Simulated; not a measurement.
# CsFeO₂: which moments are parallel?

CsFeO₂, cubic, space group Fd3̄m (No. 227). Collinear spins, PBEsol+U. Arrows show the moments; their direction in space is only a way to draw them. Other atoms are drawn small. Thin lines mark a cell that repeats in the calculation.

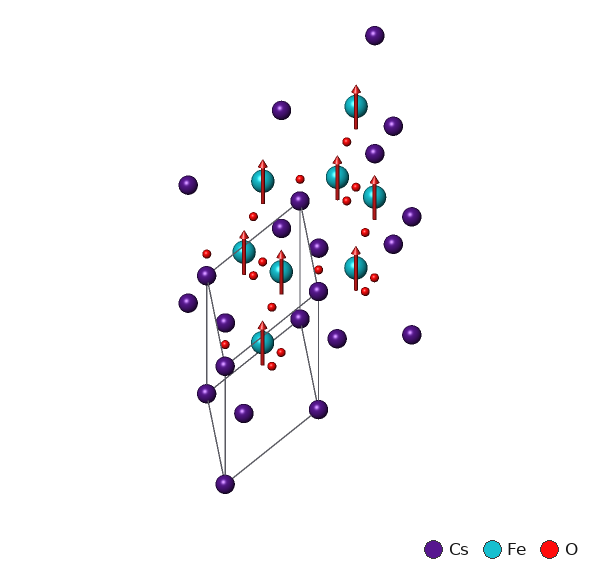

The Fe atoms carry 3.73 μB each, as the program attributes them to the atoms. Weaker moments, up to 0.31 μB on O, have no arrow. All Fe moments point the same way: the order is ferromagnetic. Whether this order is the lowest in energy takes runs of other orders to tell.

Cost of the run (SCF, PBEsol+U, spin-polarised, CsFeO2, 8 atoms, k-mesh 6×6×6, cutoff 420 eV): 1.9 s of wall time on 4 threads of AMD EPYC 9R45 (Zen 5), shared host.
